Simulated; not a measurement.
# CaMg₂Bi₂ seen along its three axes

CaMg₂Bi₂ in the trigonal space group P3̄m1, with a = 4.676 Å and c = 7.495 Å. The picture shows the structure after relaxing cell and atoms with LDA.

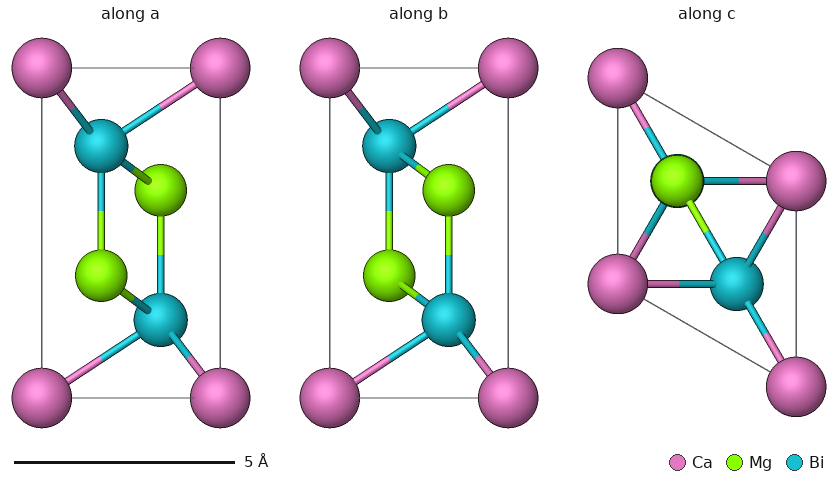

Down c the outline of the cell is a rhombus with angles of 60° and 120°, 4.68 Å on a side. The other two views show the cell's height c = 7.49 Å.

Atoms that lie behind one another merge in such a view: the 12 balls drawn show at 8 places down a, 8 places down b and 6 places down c.

Measured cost: 19 s on 4 threads of Arm Neoverse V1, shared host (cell relaxation, LDA, CaMg2Bi2, 5 atoms, k-mesh 9×9×4, cutoff 420 eV).
